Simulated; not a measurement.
# The crystal structure of EuCd

EuCd (space group Pm3̄m, No. 221); a = 3.834 Å. Cell and atoms were relaxed with PBEsol.

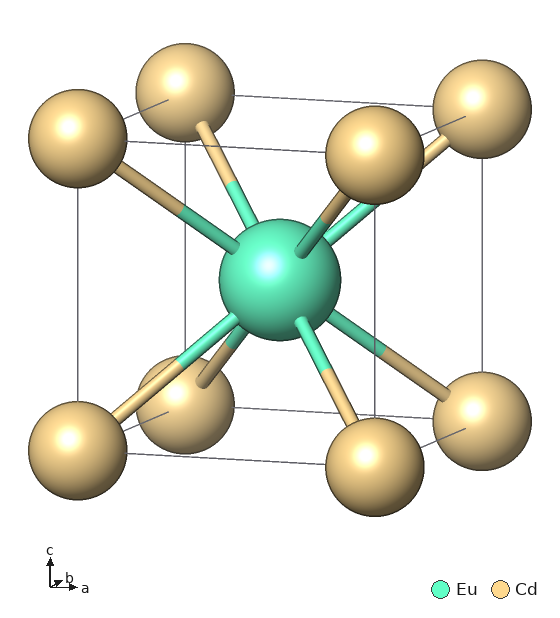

The frame is the conventional cell.

Around each Eu lie eight Cd and six Eu, eight at 3.32 Å and six at 3.83 Å. Each Cd has eight Eu neighbours, 3.32 Å away, at the corners of a regular cube.

The conventional cell holds 1 formula unit in 56.4 Å³, which makes a density of 7.79 g/cm³. The run says nothing on whether this crystal structure is the stable one.

The run (cell relaxation, PBEsol, spin-polarised, EuCd, 2 atoms, k-mesh 12×12×12, cutoff 420 eV) took 13 s on 8 threads of Arm Neoverse V2, shared host.
